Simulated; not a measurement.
# Cs2CeCl6 (P-3m1): V_Cs, q = +1

One charge state (+1) of a vacancy in Cs2CeCl6 (P-3m1), run in a cell of 54 host atoms with 1 Cs taken out.

Calculated with an electronic-structure code; plane-wave PAW DFT, PBEsol+U (5 eV) and PBE0; relaxation and single points of a defect supercell at fixed charge in a uniform background.

In doubt: a part-filled 4f shell, where there is one, can sit in one of many states, so energies may not be the lowest and differences between runs may mislead; derivatives with an open 4f shell can jump between states, which bears on forces and vibrations.

## Step 1: The structure

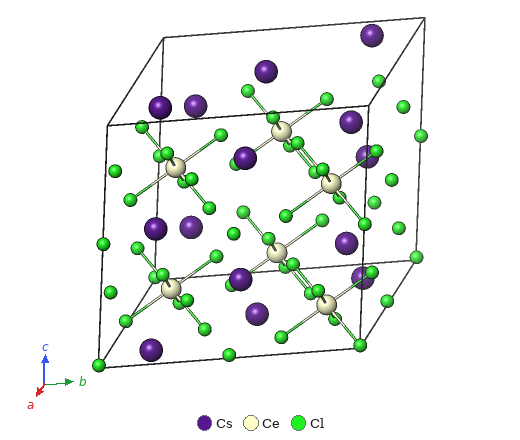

The cell as given, slightly off an axis (caesium purple, cerium light yellow, chlorine green). Some periodic images of atoms are drawn too.

The cell holds 53 atoms: 11 Cs, 6 Ce and 36 Cl. Cell: a = 12.867 Å, b = 12.867 Å, c = 12.031 Å, α = 90.0°, β = 90.0°, γ = 120.0°. It derives from Cs2CeCl6 (space group P-3m1). Nearest the centre at fractional (0.667, 0.667, 0.368): Cl20 at 3.66 Å, Cl25 at 3.66 Å, Cl23 at 3.66 Å, Cl47 at 3.69 Å, Cl52 at 3.69 Å, Cl50 at 3.69 Å, Cl17 at 3.72 Å, Cl12 at 3.72 Å. The cell carries charge +1.

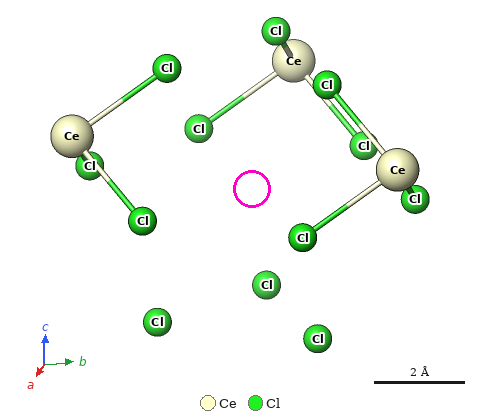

The atoms within 5 Å of the centre. A ring marks the centre wherever it is empty. Bonds to atoms that aren't drawn are left out.

Structure file:

```xyz
53
Lattice="11.1430 6.4334 0.0000 -11.1430 6.4334 0.0000 0.0000 0.0000 12.0314" Properties=species:S:1:pos:R:3 pbc="T T T"
Cs   -7.4286    4.2889    1.5885
Cs    0.0000    4.2889    1.5885
Cs    7.4286    4.2889    1.5885
Cs   -3.7143    2.1445    4.4272
Cs    3.7143    2.1445    4.4272
Ce    0.0000    0.0000    0.0000
Ce   -3.7143    6.4334    0.0000
Ce    3.7143    6.4334    0.0000
Cl    0.0000    2.1776    4.5753
Cl   -3.7143    8.6110    4.5753
Cl    3.7143    8.6110    4.5753
Cl   -9.2571    5.3446    4.5753
Cl   -1.8284    5.3446    4.5753
Cl    5.6002    5.3446    4.5753
Cl   -5.6002    5.3446    4.5753
Cl    1.8284    5.3446    4.5753
Cl    9.2571    5.3446    4.5753
Cl   -3.7143    4.2558    1.4404
Cl    3.7143    4.2558    1.4404
Cl    0.0000   10.6892    1.4404
Cl   -1.8859    1.0888    1.4404
Cl   -5.6002    7.5222    1.4404
Cl    1.8284    7.5222    1.4404
Cl    1.8859    1.0888    1.4404
Cl   -1.8284    7.5222    1.4404
Cl    5.6002    7.5222    1.4404
Cs   -7.4286    4.2889    7.6042
Cs    0.0000    4.2889    7.6042
Cs    7.4286    4.2889    7.6042
Cs   -3.7143    2.1445   10.4429
Cs    3.7143    2.1445   10.4429
Cs    0.0000    8.5778   10.4429
Ce    0.0000    0.0000    6.0157
Ce   -3.7143    6.4334    6.0157
Ce    3.7143    6.4334    6.0157
Cl    0.0000    2.1776   10.5910
Cl   -3.7143    8.6110   10.5910
Cl    3.7143    8.6110   10.5910
Cl   -9.2571    5.3446   10.5910
Cl   -1.8284    5.3446   10.5910
Cl    5.6002    5.3446   10.5910
Cl   -5.6002    5.3446   10.5910
Cl    1.8284    5.3446   10.5910
Cl    9.2571    5.3446   10.5910
Cl   -3.7143    4.2558    7.4561
Cl    3.7143    4.2558    7.4561
Cl    0.0000   10.6892    7.4561
Cl   -1.8859    1.0888    7.4561
Cl   -5.6002    7.5222    7.4561
Cl    1.8284    7.5222    7.4561
Cl    1.8859    1.0888    7.4561
Cl   -1.8284    7.5222    7.4561
Cl    5.6002    7.5222    7.4561
```

Screening for the image-charge correction: ε∞ = (3.27, 3.27, 3.08), ε0 = (9.02, 9.02, 7.33), from a response run on this crystal (DFPT, PBEsol+U) at that run's own cell.

The cell's shortest repeat is 12.0 Å.

The total moment is held at 2 μB.

## Step 2: Geometry, PBEsol+U (5 eV)

Random displacements of about 0.05 Å break the site symmetry at the start, so that the relaxation can reach a distorted minimum if there is one. Forces are taken at the zone centre alone. The cell holds 1 electron fewer than the neutral one, with a uniform background that keeps it neutral on the whole. The moment is locked at 2 μB to get this spin state; other moments, where tried, are runs of their own.

A first try with fixed occupations did not converge (100 cycles in all, 2 min). This run has a Fermi–Dirac width of 0.01 eV.

qp1_M2.relax_smeared/input.yaml reads:

```yaml
crystal:
  lattice:
    - [11.14295286, 6.43338689, 0.0]
    - [-11.1429529, 6.4333868, 0.0]
    - [0.0, 0.0, 6.01569771]
  atoms:
    - { symbol: Cs, position: [0.0, 0.666667, 0.264066] }
    - { symbol: Cs, position: [0.333333, 0.333333, 0.264066] }
    - { symbol: Cs, position: [0.666667, 0.0, 0.264066] }
    - { symbol: Cs, position: [0.0, 0.333333, 0.735934] }
    - { symbol: Cs, position: [0.333333, 0.0, 0.735934] }
    - { symbol: Cs, position: [0.666667, 0.666667, 0.735934] }
    - { symbol: Ce, position: [0.0, 0.0, 0.0] }
    - { symbol: Ce, position: [0.333333, 0.666667, 0.0] }
    - { symbol: Ce, position: [0.666667, 0.333333, 0.0] }
    - { symbol: Cl, position: [0.169244, 0.169244, 0.760562] }
    - { symbol: Cl, position: [0.502577, 0.83591, 0.760562] }
    - { symbol: Cl, position: [0.83591, 0.502577, 0.760562] }
    - { symbol: Cl, position: [0.0, 0.830756, 0.760562] }
    - { symbol: Cl, position: [0.333333, 0.497423, 0.760562] }
    - { symbol: Cl, position: [0.666667, 0.16409, 0.760562] }
    - { symbol: Cl, position: [0.16409, 0.666667, 0.760562] }
    - { symbol: Cl, position: [0.497423, 0.333333, 0.760562] }
    - { symbol: Cl, position: [0.830756, 0.0, 0.760562] }
    - { symbol: Cl, position: [0.16409, 0.497423, 0.239438] }
    - { symbol: Cl, position: [0.497423, 0.16409, 0.239438] }
    - { symbol: Cl, position: [0.830756, 0.830756, 0.239438] }
    - { symbol: Cl, position: [0.0, 0.169244, 0.239438] }
    - { symbol: Cl, position: [0.333333, 0.83591, 0.239438] }
    - { symbol: Cl, position: [0.666667, 0.502577, 0.239438] }
    - { symbol: Cl, position: [0.169244, 0.0, 0.239438] }
    - { symbol: Cl, position: [0.502577, 0.666667, 0.239438] }
    - { symbol: Cl, position: [0.83591, 0.333333, 0.239438] }
  supercell: [1, 1, 2]
  defects: [{ vacancy: 5 }]
total_charge: 1
basis:
  ecutwfc: 420
  xc_grid: 2
hamiltonian:
  xc: pbesol
  hubbard:
    sites: [{ species: Ce, l: f, u_eff: 5.0 }]
    projectors: ortho-atomic
  pseudopotentials: { kind: paw, paw: { folder: soft_1 }, xc_functional: pbe }
kpoints:
  mp_grid: { grid: [1, 1, 1] }
magnetization:
  spin_polarized: true
  initial_magnetization: 2
  spin_locking: { lock_magnetization: hard }
scf:
  occupations: { method: fermi_dirac, width: 0.01 }
  max_iter: 100
output:
  forces: true
  charged_corrections:
    epsilon: [3.27, 3.27, 3.08]
    static_epsilon: [9.02, 9.02, 7.33]
    defect_position: [0.666667, 0.666667, 0.367967]
relax:
  f_tol: 0.02
  max_steps: 60
  random_displacement: { amplitude: 0.05, seed: 1804 }
checkpoint:
  write: "../qp1_M2.relax_smeared.run"
  compress: false
  write_wavefunctions: true
  write_every: 100000
```

Started as:

```bash
$ dft run input.yaml --threads 4 --pin off --max-ram 17899MiB --backend cpu --events-out ev --progress --plain --runs-dir out
```

Numbers of over 12 decimals in the logs are rounded to 6 here.

The program printed:

```text
[... repeated set-up lines and file paths are left out, and long positions are rounded to six places ...]
Warning: where an SCF of this run starts from atoms to list the orders of its open shells, Ce (sites 5, 6, 7, 32, 33, 34, from 0) starts with 0.96 μB on its 4f shell, in the place of the 0.04 μB that the deck gives it: an open f shell starts with all that it [...]
Engine: dft, aarch64-unknown-linux-gnu
Pseudopotentials: kind: paw
Pseudopotential: Cs, paw, valence charge 9, recommended cutoff 420 eV (normal), soft_1/Cs.paw
Pseudopotential: Ce, paw, valence charge 12, recommended cutoff 420 eV (normal), soft_1/Ce.paw
Pseudopotential: Cl, paw, valence charge 7, recommended cutoff 420 eV (normal), soft_1/Cl.paw
Functional definition: PBEsol
  exchange = pbesol_x
  correlation = pbesol_c
Crystal: 53 atoms, lattice volume = 1724.988 Å³
Basis set: ecut = 420 eV, 33845 PW (Γ), exchange–correlation on 180×180×162 points (8 copies of the dense FFT grid, shifted against one another)
Bands: 265, of which v1, the nominal top of the filled ones, is band 211 counted from 1 (210 counted from 0)
Symmetry: 1 space group operations
k-points: 1
Non-local potential: Cs, projectors of the file, l = 0: 3, l = 1: 2, l = 2: 2, l = 3: 2
Non-local potential: Ce, projectors of the file, l = 0: 3, l = 1: 2, l = 2: 2, l = 3: 3
Non-local potential: Cl, projectors of the file, l = 0: 2, l = 1: 2, l = 2: 1
PAW form: soft (Blöchl's): semilocal exchange-correlation on the pseudo side does not see the compensation charge
PAW frozen core: Cs, regenerated for the run's functional, and the local potential with it (the file was generated under x = pbe(κ = 0.804, μ = 0.219515), c = pbe(β = 0.066725))
PAW frozen core: Ce, regenerated for the run's functional, and the local potential with it (the file was generated under x = pbe(κ = 0.804, μ = 0.219515), c = pbe(β = 0.066725))
PAW frozen core: Cl, regenerated for the run's functional, and the local potential with it (the file was generated under x = pbe(κ = 0.804, μ = 0.219515), c = pbe(β = 0.066725))
PAW one-centre angular grid: Cs, 194 points (default); XC on 64 Gauss nodes
PAW one-centre angular grid: Ce, 590 points (default); XC on 64 Gauss nodes
PAW one-centre angular grid: Cl, 110 points (default); XC on 64 Gauss nodes
Initial density: superposition of atomic densities (chi_scale 0.1, normalization cell, long waves kept (reshape's long-wave potential 0.27 eV rms))
Starting moments: Σ|m| = 2 μB on 53 of 53 sites
Initial wavefunctions: pseudopotential atomic-orbital guess
Functional: x = pbesol(κ = 0.804, μ = 0.123457), c = pbesol(β = 0.046)
SCF iter   1: F=—  HF=-138665.635399 eV  |F-HF|=—  |Δ(HF+E_count)|=         —  Δρ=3.10e-2 (↑2.57e-2 ↓3.10e-2)  dr2=1.23e2  dr2_m=3.79e0  M=2.000 μB ∫|m|=3.884 μB  β_m=0.30  ethr=3.10e-3  ⟨swp⟩=6.0  Hψ=2177  notcnv=0  defer=5
preconditioner: auto → Kerker (q_TF=auto, 2.158 Å⁻¹)  [metal: Δε(μ)=0.016 eV  Ē_g=7.103 eV  σ=0.010 eV  W_gap=0.39  n_scr=278 (ndim 8)  ℏωp=16.8 eV  f_vac=0.019  D(μ)=42.52/eV (n_scr^D=278)]
spin=Collinear: Kerker preconditioning applied to the charge; magnetization (m = ρ↑ − ρ↓) channel mixes plain (no charge-response kernel on spin).
SCF iter   2: F=—  HF=-138650.856956 eV  |F-HF|=—  |Δ(HF+E_count)|=    1.48e1  Δρ=2.04e-2 (↑1.78e-2 ↓2.04e-2)  dr2=5.29e1  dr2_m=2.26e0  M=2.000 μB ∫|m|=3.415 μB  β_m=0.57  ethr=3.10e-3  ⟨swp⟩=3.0  Hψ=911  notcnv=0  defer=64
SCF iter   3: F=—  HF=-138638.749064 eV  |F-HF|=—  |Δ(HF+E_count)|=    1.21e1  Δρ=7.60e-3 (↑5.58e-3 ↓7.60e-3)  dr2=8.72e0  dr2_m=2.54e-1  M=2.000 μB ∫|m|=2.788 μB  β_m=0.68  ethr=3.10e-3  ⟨swp⟩=5.0  Hψ=1340  notcnv=0  defer=64
SCF iter   4: F=—  HF=-138638.370402 eV  |F-HF|=—  |Δ(HF+E_count)|=   3.79e-1  Δρ=8.54e-3 (↑3.59e-3 ↓8.54e-3)  dr2=7.34e0  dr2_m=2.52e-1  M=2.000 μB ∫|m|=2.507 μB  β_m=0.66  ethr=2.07e-3  ⟨swp⟩=3.0  Hψ=845  notcnv=0  defer=63
SCF iter   5: F=—  HF=-138638.247514 eV  |F-HF|=—  |Δ(HF+E_count)|=   1.23e-1  Δρ=6.30e-3 (↑2.47e-3 ↓6.30e-3)  dr2=4.32e0  dr2_m=1.38e-1  M=2.000 μB ∫|m|=2.296 μB  β_m=0.71  ethr=1.74e-3  ⟨swp⟩=4.0  Hψ=776  notcnv=0  defer=63
SCF iter   6: F=—  HF=-138638.236088 eV  |F-HF|=—  |Δ(HF+E_count)|=   1.14e-2  Δρ=5.30e-3 (↑1.92e-3 ↓5.30e-3)  dr2=2.64e0  dr2_m=9.64e-2  M=2.000 μB ∫|m|=2.231 μB  β_m=0.68  ethr=1.02e-3  ⟨swp⟩=2.5  Hψ=646  notcnv=0  defer=71
SCF iter   7: F=—  HF=-138638.108621 eV  |F-HF|=—  |Δ(HF+E_count)|=   1.27e-1  Δρ=3.47e-3 (↑1.16e-3 ↓3.47e-3)  dr2=1.03e0  dr2_m=4.17e-2  M=2.000 μB ∫|m|=2.250 μB  β_m=0.65  ethr=6.25e-4  ⟨swp⟩=8.0  Hψ=1035  notcnv=0  defer=72
SCF iter   8: F=—  HF=-138637.961076 eV  |F-HF|=—  |Δ(HF+E_count)|=   1.48e-1  Δρ=1.66e-3 (↑8.10e-4 ↓1.66e-3)  dr2=3.62e-1  dr2_m=9.21e-3  M=2.000 μB ∫|m|=2.304 μB  β_m=0.76  ethr=2.44e-4  ⟨swp⟩=5.5  Hψ=1058  notcnv=0  defer=62
SCF iter   9: F=—  HF=-138637.977190 eV  |F-HF|=—  |Δ(HF+E_count)|=   1.61e-2  Δρ=2.17e-3 (↑6.94e-4 ↓2.17e-3)  dr2=4.17e-1  dr2_m=1.58e-2  M=2.000 μB ∫|m|=2.346 μB  β_m=0.70  ethr=8.59e-5  ⟨swp⟩=4.5  Hψ=738  notcnv=0  defer=63
SCF iter  10: F=—  HF=-138637.973286 eV  |F-HF|=—  |Δ(HF+E_count)|=   3.90e-3  Δρ=6.78e-4 (↑5.38e-4 ↓6.78e-4)  dr2=1.15e-1  dr2_m=1.20e-3  M=2.000 μB ∫|m|=2.351 μB  β_m=0.85  ethr=8.59e-5  ⟨swp⟩=4.0  Hψ=582  notcnv=0  defer=62
SCF iter  11: F=—  HF=-138638.002907 eV  |F-HF|=—  |Δ(HF+E_count)|=   2.96e-2  Δρ=8.81e-4 (↑3.11e-4 ↓8.81e-4)  dr2=8.46e-2  dr2_m=2.54e-3  M=2.000 μB ∫|m|=2.357 μB  β_m=0.79  ethr=2.73e-5  ⟨swp⟩=6.0  Hψ=1071  notcnv=0  defer=62
SCF iter  12: F=—  HF=-138638.006504 eV  |F-HF|=—  |Δ(HF+E_count)|=   3.60e-3  Δρ=3.65e-4 (↑1.86e-4 ↓3.65e-4)  dr2=1.94e-2  dr2_m=4.19e-4  M=2.000 μB ∫|m|=2.359 μB  β_m=0.86  ethr=2.00e-5  ⟨swp⟩=4.0  Hψ=652  notcnv=0  defer=68
SCF iter  13: F=—  HF=-138638.011462 eV  |F-HF|=—  |Δ(HF+E_count)|=   4.96e-3  Δρ=6.02e-4 (↑1.28e-4 ↓6.02e-4)  dr2=2.23e-2  dr2_m=1.30e-3  M=2.000 μB ∫|m|=2.345 μB  β_m=0.73  ethr=4.60e-6  ⟨swp⟩=4.0  Hψ=817  notcnv=0  defer=68
SCF iter  14: F=—  HF=-138638.012345 eV  |F-HF|=—  |Δ(HF+E_count)|=   8.84e-4  Δρ=2.68e-4 (↑1.03e-4 ↓2.68e-4)  dr2=5.68e-3  dr2_m=2.26e-4  M=2.000 μB ∫|m|=2.343 μB  β_m=0.77  ethr=4.60e-6  ⟨swp⟩=7.0  Hψ=619  notcnv=0  defer=67
SCF iter  15: F=—  HF=-138638.014218 eV  |F-HF|=—  |Δ(HF+E_count)|=   1.87e-3  Δρ=1.80e-4 (↑5.79e-5 ↓1.80e-4)  dr2=2.77e-3  dr2_m=1.04e-4  M=2.000 μB ∫|m|=2.337 μB  β_m=0.75  ethr=1.35e-6  ⟨swp⟩=2.0  Hψ=886  notcnv=0  defer=66
[...]
SCF iter   7: F=—  HF=-138638.308220 eV  |F-HF|=—  |Δ(HF+E_count)|=   3.69e-6  Δρ=1.16e-5 (↑1.02e-5 ↓1.16e-5)  dr2=4.40e-5  dr2_m=2.76e-7  M=2.000 μB ∫|m|=2.345 μB  β_m=0.85  ethr=3.76e-8  ⟨swp⟩=1.5  Hψ=531  notcnv=0  defer=22
SCF iter   8: F=—  HF=-138638.308219 eV  |F-HF|=—  |Δ(HF+E_count)|=   8.06e-7  Δρ=1.07e-5 (↑6.52e-6 ↓1.07e-5)  dr2=1.23e-5  dr2_m=3.18e-7  M=2.000 μB ∫|m|=2.344 μB  β_m=0.87  ethr=1.04e-8  ⟨swp⟩=2.0  Hψ=744  notcnv=0  defer=22
SCF iter   9: F=—  HF=-138638.308217 eV  |F-HF|=—  |Δ(HF+E_count)|=   2.32e-6  Δρ=6.23e-6 (↑3.17e-6 ↓6.23e-6)  dr2=6.73e-6  dr2_m=1.27e-7  M=2.000 μB ∫|m|=2.345 μB  β_m=0.94  ethr=2.91e-9  ⟨swp⟩=2.0  Hψ=800  notcnv=0  defer=22
SCF iter  10: F=—  HF=-138638.308215 eV  |F-HF|=—  |Δ(HF+E_count)|=   1.63e-6  Δρ=5.89e-6 (↑2.61e-6 ↓5.89e-6)  dr2=3.83e-6  dr2_m=1.01e-7  M=2.000 μB ∫|m|=2.345 μB  β_m=0.92  ethr=1.59e-9  ⟨swp⟩=2.0  Hψ=651  notcnv=0  defer=22
SCF iter  11: F=—  HF=-138638.308214 eV  |F-HF|=—  |Δ(HF+E_count)|=   1.12e-6  Δρ=5.06e-6 (↑1.38e-6 ↓5.06e-6)  dr2=1.53e-6  dr2_m=9.25e-8  M=2.000 μB ∫|m|=2.345 μB  β_m=0.82  ethr=9.08e-10  ⟨swp⟩=2.0  Hψ=740  notcnv=0  defer=22
SCF iter  12: F=—  HF=-138638.308214 eV  |F-HF|=—  |Δ(HF+E_count)|=   2.68e-7  Δρ=2.17e-6 (↑9.01e-7 ↓2.17e-6)  dr2=4.15e-7  dr2_m=1.51e-8  M=2.000 μB ∫|m|=2.345 μB  β_m=0.82  ethr=3.63e-10  ⟨swp⟩=2.5  Hψ=802  notcnv=0  defer=22
SCF iter  13: F=—  HF=-138638.308214 eV  |F-HF|=—  |Δ(HF+E_count)|=   6.16e-8  Δρ=8.95e-7 (↑5.06e-7 ↓8.95e-7)  dr2=1.42e-7  dr2_m=2.14e-9  M=2.000 μB ∫|m|=2.345 μB  β_m=0.91  ethr=9.83e-11  ⟨swp⟩=2.0  Hψ=608  notcnv=0  defer=22
SCF iter  14: F=—  HF=-138638.308214 eV  |F-HF|=—  |Δ(HF+E_count)|=   1.85e-8  Δρ=8.11e-7 (↑3.02e-7 ↓8.11e-7)  dr2=7.89e-8  dr2_m=1.99e-9  M=2.000 μB ∫|m|=2.345 μB  β_m=0.93  ethr=3.37e-11  ⟨swp⟩=2.0  Hψ=808  notcnv=0  defer=22
SCF iter  15: F=-138638.308214 eV  HF=-138638.308214 eV  |F-HF|=3.17e-8  |Δ(HF+E_count)|=   9.23e-9  Δρ=6.40e-7 (↑2.95e-7 ↓6.40e-7)  dr2=3.56e-8  dr2_m=1.28e-9  M=2.000 μB ∫|m|=2.345 μB  ethr=1.87e-11  ⟨swp⟩=2.0  Hψ=1849  notcnv=0
the starting moments were not kept: 6 of 53 ended reversed and 0 kept their direction, counting a site from 0.1 of the cell's largest site moment. [...]
SCF 4 converged in 15 iterations: F = -138638.308214 eV  dr2 = 3.56e-8
relax step   4: F+E_penalty+E_count = -138638.30821357 eV  Δ(F+E_penalty+E_count) = -3.135e-3 eV  max|allowed force component| = 1.061e-2 eV/Å  Δτ_max = 0.0311 Å  (15 SCF iters, accepted)
NSCF: frozen V_eff on 1 k-points
the band table was solved once a step of the walk had ended and its energy, with any forces and stress, was formed, with the checks that follow a solve (1366 applications of the Hamiltonian). They found nothing against the state; [...]
SCF converged after 15 iterations
Stability checked in part: among states of this total moment the steps that led to this state did not find it unstable. No probe was made; neither looks for a lower state of another moment (fixed_total_moment; see scf.lower_state_search)
Magnetization: 2.0000 μB (212.0000 up, 210.0000 down)
Absolute magnetization: 2.3445 μB (∫|ρ↑−ρ↓|, with the PAW one-centre terms)
Spin contamination: 0.0026 ħ² per cell (⟨S²⟩ above its minimum at these occupations)
Per-site moments (μB) at R_I (Å): [(-0.000236266, 1.483282), (-0.000233833, 1.481561), (-0.000235518, 1.481832), [... 50 left out ...]
Free energy (F): -138638.308214 eV
Harris-Foulkes:  -138638.308214 eV  (|F-HF|=3.17e-8)
Internal energy: -138638.293920 eV  (E = F + TS)
E sigma→0 (E₀):  -138638.301067 eV
Entropy (-TS):   -0.014294 eV (-0.270 meV/atom)
Fermi energy:    1.991816 (↑ 3.025800, ↓ 1.991571) eV
--- Per-component energies (eV) ---
  E_band       = -2042.072268
  E_kinetic    = 8505.884138
  E_local      = -16899.257205  (includes V_loc(G=0)·N_el)
  E_nonlocal   = 1956.160510
  E_hartree    = 5894.107980
  E_xc         = -6668.354432
  E_vxc        = -6724.269224  (∫ρ·V_xc dr)
  E_hubbard    = 10.918665  (on-site DFT+U / exact-exchange correction)
  E_vhub       = 9.839060  (the Hubbard potential's part of the band-sum identity)
  E_paw        = -110726.246191  (= ΣΔE_a)
  E_vpaw       = -678.651666  (= ΣTr[D̂ρ^β])
  E_aug_tail   = 0.003960  (compensation charges beyond the density's cutoff)
  E_ewald      = -20717.275806
  E_core_change = 5.764461  (= ΣΔE_core)
  E_smearing   = -0.014294  (= −TS)
  E_closure    = 0.000000  (closes the sum)
  E_deformation_potential = 10.933348  (in the stress; not in F)
  Σ components = -138638.308214   (vs F -138638.308214, Δ=0.00e0)
--- Forces (eV/Å), atoms counted from 1 ---
  atom   1  Cs     0.00009686    -0.00185064     0.00117405
  atom   2  Cs     0.00022556     0.00131788     0.00078197
  [... 7 atoms left out ...]
  atom  10  Cl    -0.00304994    -0.00349712     0.00058863
  atom  11  Cl     0.00292875    -0.00189991     0.00082524
  atom  12  Cl    -0.00143456     0.00298055     0.00029733
  [... 4 atoms left out ...]
  atom  17  Cl     0.00368940     0.00377303     0.00065709
  [... 2 atoms left out ...]
  atom  20  Cl    -0.00083633     0.00078731     0.00143172
  [... 2 atoms left out ...]
  atom  23  Cl    -0.00004414    -0.00023758     0.00029681
  [... 1 atom left out ...]
  atom  25  Cl     0.00093513     0.00035818     0.00342883
  [... 21 atoms left out ...]
  atom  47  Cl     0.00038901     0.00514372    -0.00004325
  [... 2 atoms left out ...]
  atom  50  Cl     0.00570504    -0.00235855    -0.00165738
  [... 1 atom left out ...]
  atom  52  Cl    -0.00502556    -0.00340429    -0.00310397
  [... 1 atom left out ...]
  max |Σ_I F_I| component: 4.13e-5 eV/Å
--- Charged-cell corrections in eV (Makov–Payne, q = +1.000 e, ε = [9.020, 9.020, 7.330]) ---
  F (periodic)     = -138638.308214  (uncorrected; the corrections below are reported, never added to it)
  E_corr1          = +0.203193  (monopole, q²α_M/2ε̄L, of the cell on which ε is isotropic)
  F Makov-Payne    = -138638.105020  (F + E_corr1; no measured alignment; for a localised charge, not one spread in a band: unchecked)
  no potential alignment in this run, which stands beside a crystal: run the host's input off dft write-host-input, and read the two finished runs by dft place-levels (neither reads a slab, a wire or a sheet, whose cell leaves a vacuum)
--- Band table (eV) ---
  k-point 0 ↑: bands = ["-31.8761", "-31.8759", "-31.8757", "-31.8541", [... 257 left out ...] "7.0598", "7.0600", "7.0665", "7.0975"]
  k-point 0 ↓: bands = ["-31.8890", "-31.8889", "-31.8885", "-31.8629", [... 257 left out ...] "7.0649", "7.0651", "7.0715", "7.0999"]
Occupation matrices written to <dir>
--- The result so far, ahead of a search for a lower minimum behind the relaxation; the run's own can be another ---
--- Relaxed structure (4 steps of the walk, 4 accepted, 0 SCFs on fresh bases) ---
  F+E_penalty+E_count = -138638.30821357 eV   max|allowed force component| = 1.061e-2 eV/Å
  atoms:
    - { symbol: Cs, position: [-0.004843, 0.667170, 0.135245] }
    - { symbol: Cs, position: [0.339050, 0.339143, 0.135287] }
    [... 7 atoms left out ...]
    - { symbol: Cl, position: [0.501536, 0.842291, 0.380903] }
    - { symbol: Cl, position: [0.842130, 0.501473, 0.380647] }
    - { symbol: Cl, position: [0.007705, 0.832559, 0.380670] }
    [... 4 atoms left out ...]
    - { symbol: Cl, position: [0.832177, 0.008087, 0.380709] }
    [... 2 atoms left out ...]
    - { symbol: Cl, position: [0.832968, 0.832717, 0.117154] }
    [... 2 atoms left out ...]
    - { symbol: Cl, position: [0.667167, 0.501166, 0.117398] }
    [... 1 atom left out ...]
    - { symbol: Cl, position: [0.501399, 0.666911, 0.116775] }
    [... 21 atoms left out ...]
    - { symbol: Cl, position: [0.832185, 0.832711, 0.624941] }
    [... 2 atoms left out ...]
    - { symbol: Cl, position: [0.666515, 0.501060, 0.625158] }
    [... 1 atom left out ...]
    - { symbol: Cl, position: [0.500919, 0.667160, 0.625738] }
    [... 54 atoms left out ...]
```

The job ended after 3.5 min (4 threads of Arm Neoverse V2, shared host; peak memory 2.9 GiB).

(Part 1 of 3 ends here.)

[Logs are printed without paths, hosts, clocks, repeated set-up lines and the standing remarks that a program may print on its own settings, such as how far it seeks lower states.]

[Hosts, paths, dates, database ids (printed as entryN), source tags and the programs' standing remarks are cut or masked in the printed files.]

[A defect's name tells the site on which it was built; relaxed atoms can leave that site.]

[For some hosts the program warned that the k-mesh of the response run may be too coarse for force constants and the static dielectric constant; such warnings are not shown here.]
